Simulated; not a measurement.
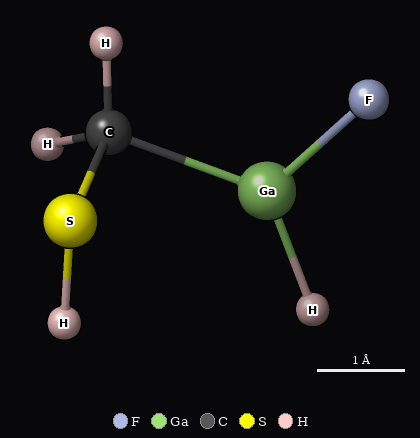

Fig. 1: The input geometry (ball-and-stick view, seen on its broad side). Sticks mark near contacts. Bond lengths as drawn: C–Ga 1.95 Å, C–H 1.09 Å, C–S 1.83 Å, F–Ga 1.76 Å, Ga–H 1.55 Å and H–S 1.34 Å.

# Molecular dynamics, with input and output: CH4FGaS

CH4FGaS, SMILES [F][GaH][CH2]S, computed with RKS r2SCAN/def2-SVP.

The geometry comes from this level: PBE0-D4/def2-TZVP.

## Input
```yaml
crystal:
  periodic: [false, false, false]
  atoms:
    - {symbol: F, position_ang: [-0.467145, 2.124269, -1.341350]}
    - {symbol: Ga, position_ang: [0.282606, 0.564184, -1.008425]}
    - {symbol: C, position_ang: [-0.720648, -0.527790, 0.263110]}
    - {symbol: S, position_ang: [0.305867, -0.028726, 1.698834]}
    - {symbol: H, position_ang: [1.690904, 0.331605, -1.621846]}
    - {symbol: H, position_ang: [-0.781909, -1.609108, 0.175910]}
    - {symbol: H, position_ang: [-1.710377, -0.114305, 0.452898]}
    - {symbol: H, position_ang: [1.400693, -0.740129, 1.380878]}
basis:
  gaussian: {orbitals: def2-SVP}
hamiltonian: {xc: {name: r2SCAN}}
md: {timestep: 0.5 fs, n_steps: 30, ensemble: nve, temperature: 1500, initial_velocities: maxwell_boltzmann, seed: 920}
```

Machine: 4 threads of Arm Neoverse V1, 23 GiB of memory available, shared host.

Launched with:
```bash
dft run in.yaml --threads 4 --pin off --events-out ev --progress --plain --max-ram 10444MiB
```

## The program's output
```
Functional definition: r2SCAN
  name "r2SCAN"
  cite "Furness, Kaplan, Ning, Perdew & Sun, J. Phys. Chem. Lett. 11, 8208 (2020) doi:10.1021/acs.jpclett.0c02405"
  cite "Furness, Kaplan, Ning, Perdew & Sun, J. Phys. Chem. Lett. 11, 9248 (2020) doi:10.1021/acs.jpclett.0c03077"
  parent r2scan
  parameter k0 = 0.174
  parameter k1 = 0.065
  parameter a1 = 4.9479
  exchange = r2scan_x(k0 = k0, k1 = k1, a1 = a1)
  correlation = r2scan_c
1098 factors; their error is unknown
mean field evaluation 1: about -67010.6004 eV, gradient 6.0e1 eV
mean field evaluation 2: about -66990.6430 eV, gradient 1.2e2 eV
mean field evaluation 4: about -67017.5521 eV, gradient 8.0e0 eV
mean field evaluation 8: about -67017.6879 eV, gradient 1.5e-1 eV
mean field evaluation 16: about -67017.6306 eV, gradient 1.4e-4 eV
mean field -67017.63057468 eV, -2462.8524974378 hartree, gradient 3.0e-5 eV, S^2 0.000000; 0 other end points of the search recorded, 0 dependent functions left out
the calculation of the forces begins
reference -67017.63058582 eV, -2462.8524978471 hartree; 33, 33 occupied and 65, 65 virtual orbitals, 1098 factors
md step     0: t =     0.00 fs  T =  1500.0 K  F+E_penalty+E_count = -67017.63057468 eV  E_kin = 1.163340 eV  conserved = -67016.46723468 eV  (29 SCF iters)
these checks for a lower state are left out or cut short: starts, cluster_reference, orbital_swaps, neighbouring_geometries, increment
1098 factors; their error is unknown
mean field -67017.58722007 eV, -2462.8509041854 hartree, gradient 1.2e-5 eV, S^2 0.000000; 0 other end points of the search recorded, 0 dependent functions left out
the calculation of the forces begins
reference -67017.58723121 eV, -2462.8509045947 hartree; 33, 33 occupied and 65, 65 virtual orbitals, 1098 factors
md step     1: t =     0.50 fs  T =  1445.1 K  F+E_penalty+E_count = -67017.58722007 eV  E_kin = 1.120742 eV  conserved = -67016.46647785 eV  (30 SCF iters)
[... from here on the SCF iterations and repeated set-up lines of each step are left out, up to the last step ...]
md step     2: t =     1.00 fs  T =  1344.8 K  F+E_penalty+E_count = -67017.50766305 eV  E_kin = 1.042952 eV  conserved = -67016.46471142 eV  (31 SCF iters)
md step     3: t =     1.50 fs  T =  1232.8 K  F+E_penalty+E_count = -67017.41885916 eV  E_kin = 0.956102 eV  conserved = -67016.46275735 eV  (30 SCF iters)
md step     4: t =     2.00 fs  T =  1145.1 K  F+E_penalty+E_count = -67017.34991492 eV  E_kin = 0.888099 eV  conserved = -67016.46181562 eV  (31 SCF iters)
md step     5: t =     2.50 fs  T =  1099.2 K  F+E_penalty+E_count = -67017.31492988 eV  E_kin = 0.852514 eV  conserved = -67016.46241594 eV  (30 SCF iters)
md step     6: t =     3.00 fs  T =  1085.0 K  F+E_penalty+E_count = -67017.30540292 eV  E_kin = 0.841484 eV  conserved = -67016.46391920 eV  (31 SCF iters)
md step     7: t =     3.50 fs  T =  1075.0 K  F+E_penalty+E_count = -67017.29898894 eV  E_kin = 0.833762 eV  conserved = -67016.46522651 eV  (31 SCF iters)
md step     8: t =     4.00 fs  T =  1043.8 K  F+E_penalty+E_count = -67017.27527127 eV  E_kin = 0.809565 eV  conserved = -67016.46570633 eV  (30 SCF iters)
md step     9: t =     4.50 fs  T =   980.2 K  F+E_penalty+E_count = -67017.22559297 eV  E_kin = 0.760207 eV  conserved = -67016.46538569 eV  (30 SCF iters)
md step    10: t =     5.00 fs  T =   888.2 K  F+E_penalty+E_count = -67017.15347653 eV  E_kin = 0.688868 eV  conserved = -67016.46460834 eV  (31 SCF iters)
md step    11: t =     5.50 fs  T =   781.7 K  F+E_penalty+E_count = -67017.06993729 eV  E_kin = 0.606222 eV  conserved = -67016.46371532 eV  (30 SCF iters)
md step    12: t =     6.00 fs  T =   677.5 K  F+E_penalty+E_count = -67016.98836321 eV  E_kin = 0.525438 eV  conserved = -67016.46292523 eV  (30 SCF iters)
md step    13: t =     6.50 fs  T =   591.4 K  F+E_penalty+E_count = -67016.92098489 eV  E_kin = 0.458641 eV  conserved = -67016.46234386 eV  (32 SCF iters)
md step    14: t =     7.00 fs  T =   535.1 K  F+E_penalty+E_count = -67016.87699885 eV  E_kin = 0.414987 eV  conserved = -67016.46201232 eV  (31 SCF iters)
md step    15: t =     7.50 fs  T =   515.5 K  F+E_penalty+E_count = -67016.86173404 eV  E_kin = 0.399790 eV  conserved = -67016.46194441 eV  (31 SCF iters)
md step    16: t =     8.00 fs  T =   534.0 K  F+E_penalty+E_count = -67016.87630686 eV  E_kin = 0.414156 eV  conserved = -67016.46215055 eV  (31 SCF iters)
md step    17: t =     8.50 fs  T =   586.4 K  F+E_penalty+E_count = -67016.91743748 eV  E_kin = 0.454799 eV  conserved = -67016.46263854 eV  (31 SCF iters)
md step    18: t =     9.00 fs  T =   662.8 K  F+E_penalty+E_count = -67016.97740051 eV  E_kin = 0.514004 eV  conserved = -67016.46339623 eV  (29 SCF iters)
md step    19: t =     9.50 fs  T =   747.9 K  F+E_penalty+E_count = -67017.04437775 eV  E_kin = 0.580025 eV  conserved = -67016.46435297 eV  (31 SCF iters)
md step    20: t =    10.00 fs  T =   823.2 K  F+E_penalty+E_count = -67017.10378039 eV  E_kin = 0.638453 eV  conserved = -67016.46532693 eV  (31 SCF iters)
md step    21: t =    10.50 fs  T =   870.7 K  F+E_penalty+E_count = -67017.14126002 eV  E_kin = 0.675265 eV  conserved = -67016.46599545 eV  (31 SCF iters)
md step    22: t =    11.00 fs  T =   879.0 K  F+E_penalty+E_count = -67017.14766945 eV  E_kin = 0.681693 eV  conserved = -67016.46597615 eV  (31 SCF iters)
md step    23: t =    11.50 fs  T =   850.3 K  F+E_penalty+E_count = -67017.12456376 eV  E_kin = 0.659481 eV  conserved = -67016.46508294 eV  (31 SCF iters)
md step    24: t =    12.00 fs  T =   803.0 K  F+E_penalty+E_count = -67017.08640036 eV  E_kin = 0.622747 eV  conserved = -67016.46365354 eV  (31 SCF iters)
md step    25: t =    12.50 fs  T =   764.0 K  F+E_penalty+E_count = -67017.05503961 eV  E_kin = 0.592504 eV  conserved = -67016.46253579 eV  (31 SCF iters)
md step    26: t =    13.00 fs  T =   754.1 K  F+E_penalty+E_count = -67017.04729699 eV  E_kin = 0.584830 eV  conserved = -67016.46246694 eV  (30 SCF iters)
md step    27: t =    13.50 fs  T =   774.9 K  F+E_penalty+E_count = -67017.06437949 eV  E_kin = 0.600972 eV  conserved = -67016.46340773 eV  (31 SCF iters)
md step    28: t =    14.00 fs  T =   809.3 K  F+E_penalty+E_count = -67017.09230179 eV  E_kin = 0.627663 eV  conserved = -67016.46463914 eV  (31 SCF iters)
md step    29: t =    14.50 fs  T =   833.8 K  F+E_penalty+E_count = -67017.11209357 eV  E_kin = 0.646649 eV  conserved = -67016.46544452 eV  (31 SCF iters)
these checks for a lower state are left out or cut short: starts, cluster_reference, orbital_swaps, neighbouring_geometries, increment
1098 factors; their error is unknown
mean field -67017.11048096 eV, -2462.8333843464 hartree, gradient 1.2e-5 eV, S^2 0.000000; 0 other end points of the search recorded, 0 dependent functions left out
the calculation of the forces begins
reference -67017.11049240 eV, -2462.8333847667 hartree; 33, 33 occupied and 65, 65 virtual orbitals, 1098 factors
1098 factors; their error is unknown
mean field evaluation 256: about -67017.1691 eV, gradient 2.1e-1 eV
mean field -67017.11048096 eV, -2462.8333843464 hartree, gradient 1.2e-5 eV, S^2 0.000000; 1 other end points of the search recorded, 0 dependent functions left out
the calculation of the forces begins
reference -67017.11049240 eV, -2462.8333847667 hartree; 33, 33 occupied and 65, 65 virtual orbitals, 1098 factors
md step    30: t =    15.00 fs  T =   831.6 K  F+E_penalty+E_count = -67017.11048096 eV  E_kin = 0.644925 eV  conserved = -67016.46555596 eV  (30 SCF iters)
```

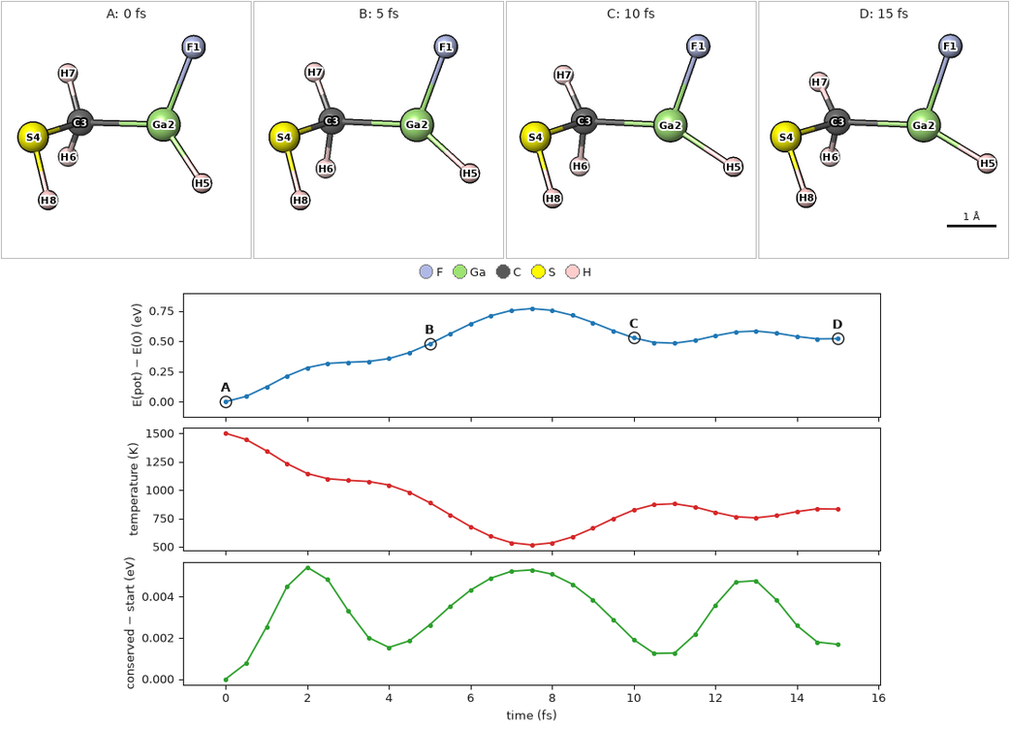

Fig. 2: Frames of the molecular dynamics (ball-and-stick, seen at a tilt) above the curves, on which the letters mark them. The trajectory kept here has 31 frames over 15 fs. The temperature starts at 1500 K, ranges from 515 to 1500 K and averages 753 K over the second half. The potential energy ends 0.520 eV above its first value. The conserved quantity stays within 0.0054 eV. After an unweighted best fit of the last frame on the first, the root-mean-square displacement is 0.26 Å, and H5 has moved furthest (0.52 Å).

```
Total energy: -67017.11049240 eV, -2462.8333847667 hartree
Atom 0 at    -0.467289     2.148632    -1.312591 Å, force     0.088088    -0.144856     0.318967 eV/Å
Atom 1 at     0.294374     0.555782    -1.060621 Å, force    -1.390140     0.911129    -0.541950 eV/Å
Atom 2 at    -0.660431    -0.460306     0.314581 Å, force     0.239390    -1.700833    -1.143799 eV/Å
Atom 3 at     0.267584    -0.053543     1.794759 Å, force     0.433780     0.233347     0.804004 eV/Å
Atom 4 at     1.285826     0.549304    -2.244855 Å, force     0.472588    -0.484782     0.288951 eV/Å
Atom 5 at    -0.714591    -1.549654     0.114542 Å, force     0.882698    -0.153322     0.113059 eV/Å
Atom 6 at    -1.726773    -0.402925     0.492902 Å, force    -0.638509     1.405017     0.117433 eV/Å
Atom 7 at     1.443659    -0.621460     1.429373 Å, force    -0.087896    -0.065700     0.043336 eV/Å
Dipole moment:     0.221653    -0.741663     0.061762 e Å
```

## Trajectory as extended XYZ (Å, eV, eV/Å), 12 of the 31 frames kept, from step=0 to step=30
```
8
Properties=species:S:1:pos:R:3:forces:R:3 step=0 time_fs=0.0 energy=-67017.63058 temperature=1500.0
F    -0.4671    2.1243   -1.3414    0.0230  -0.0260   0.0208
Ga    0.2826    0.5642   -1.0084   -0.0108   0.0352  -0.0736
C    -0.7206   -0.5278    0.2631    0.1929   0.1330  -0.2893
S     0.3059   -0.0287    1.6988   -0.0081   0.2724   0.3691
H     1.6909    0.3316   -1.6218   -0.0238   0.0077   0.0241
H    -0.7819   -1.6091    0.1759   -0.0529  -0.3981  -0.0435
H    -1.7104   -0.1143    0.4529   -0.3272   0.1277   0.0550
H     1.4007   -0.7401    1.3809    0.2068  -0.1518  -0.0627
8
Properties=species:S:1:pos:R:3:forces:R:3 step=3 time_fs=1.5 energy=-67017.41886 temperature=1232.8
F    -0.4673    2.1271   -1.3394    0.0180  -0.0456   0.0689
Ga    0.2848    0.5624   -1.0131   -0.4367   0.2297   0.0012
C    -0.7265   -0.5221    0.2748    1.7572   2.6350  -0.4512
S     0.2995   -0.0334    1.7047    0.3907   0.4319   0.6383
H     1.6413    0.3850   -1.7175    0.1996  -0.1214   0.0184
H    -0.6610   -1.5344    0.1771   -0.4085  -3.3106  -0.3368
H    -1.6741   -0.1091    0.4942   -1.5481   0.2692   0.1296
H     1.4190   -0.7226    1.3954    0.0278  -0.0882  -0.0685
8
Properties=species:S:1:pos:R:3:forces:R:3 step=5 time_fs=2.5 energy=-67017.31493 temperature=1099.2
F    -0.4674    2.1290   -1.3380    0.0154  -0.0538   0.0985
Ga    0.2861    0.5613   -1.0163   -0.6230   0.3698  -0.0082
C    -0.7289   -0.5160    0.2821    2.1091   2.5750  -0.6114
S     0.2954   -0.0364    1.7089    0.6869   0.5345   0.8408
H     1.6104    0.4194   -1.7811    0.2628  -0.1927   0.0452
H    -0.5849   -1.5195    0.1744   -0.5644  -3.3257  -0.3802
H    -1.6667   -0.1027    0.5231   -1.7633   0.1205   0.0787
H     1.4318   -0.7120    1.4043   -0.1235  -0.0274  -0.0634
8
Properties=species:S:1:pos:R:3:forces:R:3 step=8 time_fs=4.0 energy=-67017.27527 temperature=1043.8
F    -0.4675    2.1318   -1.3358    0.0141  -0.0628   0.1394
Ga    0.2880    0.5596   -1.0210   -0.7513   0.5751  -0.1346
C    -0.7292   -0.5034    0.2921    2.0602   0.2147  -0.8824
S     0.2897   -0.0406    1.7156    1.0507   0.6848   1.1499
H     1.5686    0.4672   -1.8754    0.2224  -0.2830   0.1607
H    -0.4825   -1.5505    0.1641   -1.3040  -0.7154  -0.1221
H    -1.6854   -0.0922    0.5673   -0.9800  -0.4545  -0.2520
H     1.4484   -0.6965    1.4165   -0.3122   0.0411  -0.0588
8
Properties=species:S:1:pos:R:3:forces:R:3 step=11 time_fs=5.5 energy=-67017.06994 temperature=781.7
F    -0.4676    2.1344   -1.3335    0.0167  -0.0758   0.1790
Ga    0.2897    0.5582   -1.0257   -0.7590   0.7501  -0.3598
C    -0.7259   -0.4904    0.3006    1.5727  -1.5171  -0.9567
S     0.2846   -0.0443    1.7231    1.2120   0.8144   1.4047
H     1.5314    0.5090   -1.9661    0.0824  -0.3615   0.3528
H    -0.4080   -1.5983    0.1511   -2.0038   1.3343   0.1388
H    -1.7246   -0.0914    0.6058    0.2611  -0.9919  -0.6855
H     1.4585   -0.6802    1.4274   -0.3820   0.0476  -0.0733
8
Properties=species:S:1:pos:R:3:forces:R:3 step=14 time_fs=7.0 energy=-67016.87700 temperature=535.1
F    -0.4677    2.1370   -1.3310    0.0244  -0.0939   0.2163
Ga    0.2911    0.5570   -1.0306   -0.7342   0.8970  -0.6138
C    -0.7198   -0.4799    0.3073    1.0219  -2.1480  -0.9455
S     0.2804   -0.0474    1.7315    1.1648   0.9303   1.5926
H     1.4960    0.5430   -2.0492   -0.0605  -0.4300   0.5637
H    -0.3759   -1.6197    0.1409   -2.2024   2.0113   0.2577
H    -1.7588   -0.1113    0.6299    1.0933  -1.1509  -0.9588
H     1.4606   -0.6630    1.4367   -0.3072  -0.0157  -0.1123
8
Properties=species:S:1:pos:R:3:forces:R:3 step=16 time_fs=8.0 energy=-67016.87631 temperature=534.0
F    -0.4677    2.1387   -1.3292    0.0321  -0.1068   0.2388
Ga    0.2919    0.5563   -1.0339   -0.7336   0.9805  -0.7626
C    -0.7146   -0.4750    0.3109    0.7624  -2.2017  -0.9576
S     0.2780   -0.0492    1.7377    1.0473   0.9963   1.6801
H     1.4718    0.5607   -2.0982   -0.1218  -0.4680   0.6822
H    -0.3806   -1.6107    0.1370   -2.0810   1.9244   0.2726
H    -1.7697   -0.1381    0.6348    1.2864  -1.0386  -1.0061
H     1.4582   -0.6516    1.4416   -0.1918  -0.0861  -0.1473
8
Properties=species:S:1:pos:R:3:forces:R:3 step=19 time_fs=9.5 energy=-67017.04438 temperature=747.9
F    -0.4678    2.1411   -1.3262    0.0458  -0.1250   0.2687
Ga    0.2930    0.5556   -1.0391   -0.7831   1.0714  -0.9144
C    -0.7057   -0.4709    0.3147    0.5849  -1.6073  -0.9827
S     0.2750   -0.0512    1.7480    0.8015   1.0399   1.7263
H     1.4334    0.5786   -2.1591   -0.1390  -0.5089   0.7922
H    -0.4238   -1.5646    0.1359   -1.5134   0.9212   0.1682
H    -1.7635   -0.1961    0.6245    0.9855  -0.5927  -0.8617
H     1.4516   -0.6364    1.4462    0.0178  -0.1987  -0.1965
8
Properties=species:S:1:pos:R:3:forces:R:3 step=22 time_fs=11.0 energy=-67017.14767 temperature=879.0
F    -0.4677    2.1434   -1.3230    0.0597  -0.1398   0.2943
Ga    0.2938    0.5552   -1.0446   -0.9022   1.0962  -0.9512
C    -0.6957   -0.4695    0.3168    0.7361   0.1904  -0.9013
S     0.2725   -0.0526    1.7594    0.5543   0.9542   1.6191
H     1.3921    0.5857   -2.2032   -0.0634  -0.5277   0.7980
H    -0.4989   -1.5009    0.1380   -0.5289  -1.4161  -0.1724
H    -1.7373   -0.2664    0.5959   -0.0231   0.1098  -0.4748
H     1.4453   -0.6253    1.4466    0.1673  -0.2669  -0.2117
8
Properties=species:S:1:pos:R:3:forces:R:3 step=25 time_fs=12.5 energy=-67017.05504 temperature=764.0
F    -0.4676    2.1455   -1.3194    0.0719  -0.1476   0.3129
Ga    0.2943    0.5552   -1.0504   -1.0805   1.0511  -0.8659
C    -0.6843   -0.4678    0.3173    1.2902   1.7066  -0.8126
S     0.2704   -0.0533    1.7720    0.4037   0.7242   1.3595
H     1.3496    0.5814   -2.2302    0.0947  -0.5256   0.6893
H    -0.5857   -1.4675    0.1364    0.2787  -3.4062  -0.4952
H    -1.7119   -0.3343    0.5573   -1.2272   0.8474  -0.0250
H     1.4423   -0.6198    1.4425    0.1684  -0.2497  -0.1631
8
Properties=species:S:1:pos:R:3:forces:R:3 step=27 time_fs=13.5 energy=-67017.06438 temperature=774.9
F    -0.4675    2.1468   -1.3168    0.0789  -0.1477   0.3191
Ga    0.2945    0.5553   -1.0544   -1.2123   0.9993  -0.7547
C    -0.6755   -0.4651    0.3168    1.3904   0.9203  -0.9334
S     0.2692   -0.0535    1.7808    0.3851   0.5283   1.1451
H     1.3222    0.5722   -2.2398    0.2358  -0.5143   0.5557
H    -0.6413   -1.4828    0.1299    0.5273  -2.7848  -0.3745
H    -1.7079   -0.3705    0.5306   -1.4925   1.1903   0.1363
H     1.4424   -0.6192    1.4378    0.0874  -0.1915  -0.0935
8
Properties=species:S:1:pos:R:3:forces:R:3 step=30 time_fs=15.0 energy=-67017.11048 temperature=831.6
F    -0.4673    2.1486   -1.3126    0.0881  -0.1449   0.3190
Ga    0.2944    0.5558   -1.0606   -1.3901   0.9111  -0.5420
C    -0.6604   -0.4603    0.3146    0.2394  -1.7008  -1.1438
S     0.2676   -0.0535    1.7948    0.4338   0.2333   0.8040
H     1.2858    0.5493   -2.2449    0.4726  -0.4848   0.2890
H    -0.7146   -1.5497    0.1145    0.8827  -0.1533   0.1131
H    -1.7268   -0.4029    0.4929   -0.6385   1.4050   0.1174
H     1.4437   -0.6215    1.4294   -0.0879  -0.0657   0.0433
```

## Summary

| quantity | value |
| --- | --- |
| outcome | finished |
| mean temperature over the second half | 753 K |
| trajectory | 30 steps, 15 fs |
| ensemble | nve |
| temperature in the input | 1500 K |
| time step | 0.5 fs |
| potential energy (last step) | −67017.1105 eV |
| SCF solution under orbital rotations (last step) | stable |
| largest force (length of the vector) (last step) | 2.064 eV/Å |
| dipole moment (last step) | 3.73 D |
| wall time | 63 s (CPU time 3.9 min) |
| peak memory | 0.17 GiB |

## Notes

So short a trajectory is not equilibrated.
